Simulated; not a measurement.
# The band structure of WS₂

Two layers of WS₂, with a = 3.157 Å in the plane. The plot shows bands taken from a PBE calculation by the program (a plane-wave cutoff of 420 eV and 9 × 9 × 1 k-points). Dots are the computed points. Zero is the top of the valence band.

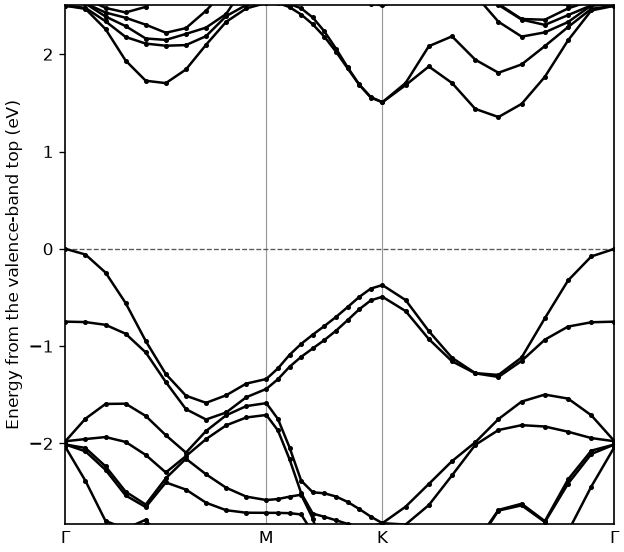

**Where on the path does the valence band peak?** At Γ.

**Where does the lowest empty state lie?** Between K and Γ (about 50 % of the way from K).

**Is the gap on this path direct, and how large is it?** Indirect, 1.35 eV; the smallest vertical gap is 1.88 eV.

Gaps from PBE tend to fall short of measured ones, often by a third or more. Spin–orbit coupling is left out.

Measured cost: 6.2 s on 1 × NVIDIA H100 80GB HBM3 (shared by up to 6 runs) with 2 threads of AMD EPYC 7R13 (Zen 3), shared host (SCF and bands, PBE, WS2, 6 atoms, k-mesh 9×9×1, cutoff 420 eV).
